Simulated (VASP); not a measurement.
# Band structures of CuCl and CuI

CuCl and CuI in one structure type (F4̄3m), both computed with PBE in VASP. They differ in one element alone, Cl and I, which stand in one column of the periodic table. Each panel has its zero at its own valence-band top.

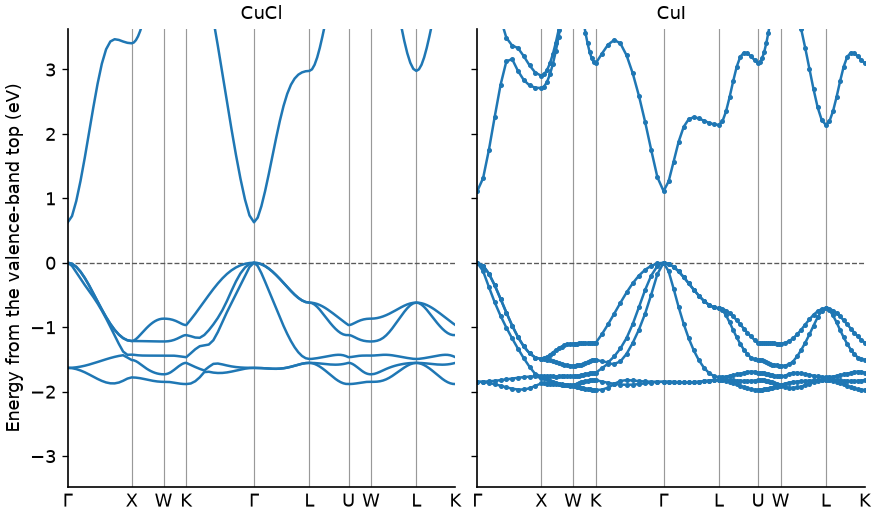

| compound | a (Å) | gap on the path (eV) | kind | valence top | conduction bottom |
| --- | --- | --- | --- | --- | --- |
| CuCl | 5.33 | 0.63 | direct | Γ | Γ |
| CuI | 6.06 | 1.11 | direct | Γ | Γ |

From CuCl to CuI the gap rises, from 0.63 to 1.11 eV. Both gaps are direct on this path. Spin–orbit coupling is left out, which matters most for the heaviest of them.

Wall times of the underlying runs (VASP, SCF and bands, 2 atoms), on shared hosts:

| level | formula | k-mesh | cutoff | hardware | wall time |
| --- | --- | --- | --- | --- | --- |
| PBE+D3(BJ) | CuCl | 7×7×7 | 400 eV | 2 MPI ranks of Intel Xeon Platinum 8259CL at 2.50GHz (Skylake/Cascade Lake) | 39 s |
| PBE | CuI | 6×6×6 | 440 eV | 8 MPI ranks of Intel Xeon 6975P-C (Granite Rapids) | 8.4 s |
